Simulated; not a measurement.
# Bands of AgI along high-symmetry lines under strain

AgI in the hexagonal space group P6₃mc, with a = 4.590 Å and c = 7.520 Å. Calculated with the PBE functional (a plane-wave cutoff of 420 eV and 6 × 6 × 4 k-points). Changes of the cell edges count from the unstrained cell. Each panel has its zero at its own valence-band top.

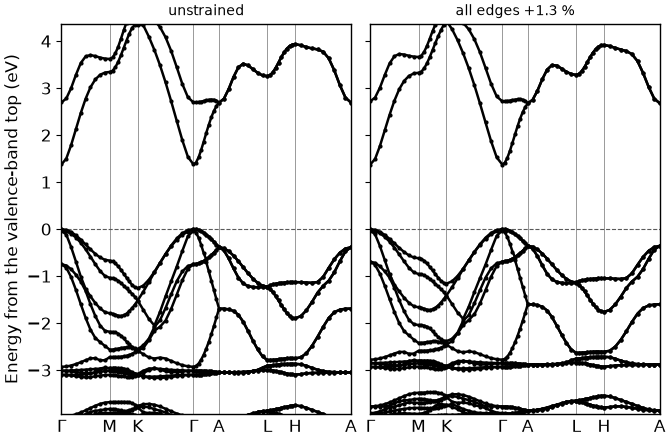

| cell | gap on the path (eV) | smallest vertical gap (eV) | valence top | conduction bottom |
| --- | --- | --- | --- | --- |
| unstrained | 1.38 | 1.38 | Γ | Γ |
| all edges +1.3 % | 1.37 | 1.37 | Γ | Γ |

The gap on this path changes by less than 0.01 eV. Gaps from PBE tend to fall short of measured ones, often by a third or more. The run leaves out spin–orbit coupling, which for I splits and shifts bands noticeably.

Measured cost of the runs behind these results (SCF, bands and DOS, PBE, AgI, 4 atoms, k-mesh 6×6×4, cutoff 420 eV, dense mesh 12×12×6): 2 runs, 7.7 to 8.3 s each, on 4 threads of AMD EPYC 9B45 (Zen 5), shared host.
